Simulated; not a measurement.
# A sum rule for ZnO

Zincite (ZnO), hexagonal, space group P6₃mc (No. 186), a = 3.249 Å and c = 5.206 Å. The program computed the response with PBEsol and spin–orbit coupling, from independent transitions between the bands, on a mesh of 12 × 12 × 7 k-points with the bands interpolated in between, with Gaussian lines of 0.17 eV full width. The field points along the optic axis.

All transitions between bands add to the electrons' share of the dielectric constant, ε∞, each weighted by the inverse of its energy.

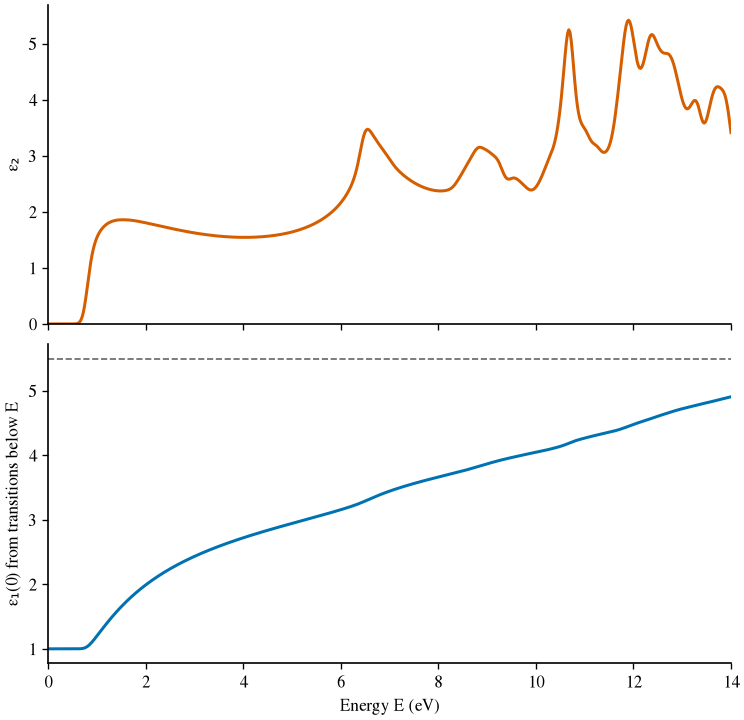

The lower curve adds up the transitions by ε₁(0) = 1 + (2/π) ∫ ε₂(E)/E dE, from zero to the energy on the axis. The dashed line marks where the run's own curve of ε₁ starts, 5.49. Half of what exceeds 1 is reached at 6.4 eV; transitions above 8 eV add 1.83. The integral ends at 4.91; the missing 0.59 belongs to transitions beyond the plot. Weighted with E instead of 1/E, the same integral counts electrons: up to 14 eV it comes to 3.4 electrons for each ZnO.

Local fields, left out here, as a rule lower ε∞. The attraction between electron and hole is left out; it would move strength to lower energies. PBEsol as a rule gives too small a gap, and with it too large a dielectric constant.

The run (SCF, optical response and bands, PBEsol, spin-orbit, ZnO, 4 atoms, k-mesh 8×8×5, cutoff 420 eV, dense mesh 12×12×7) took 3.2 min on 4 threads of Arm Neoverse V2, shared host.
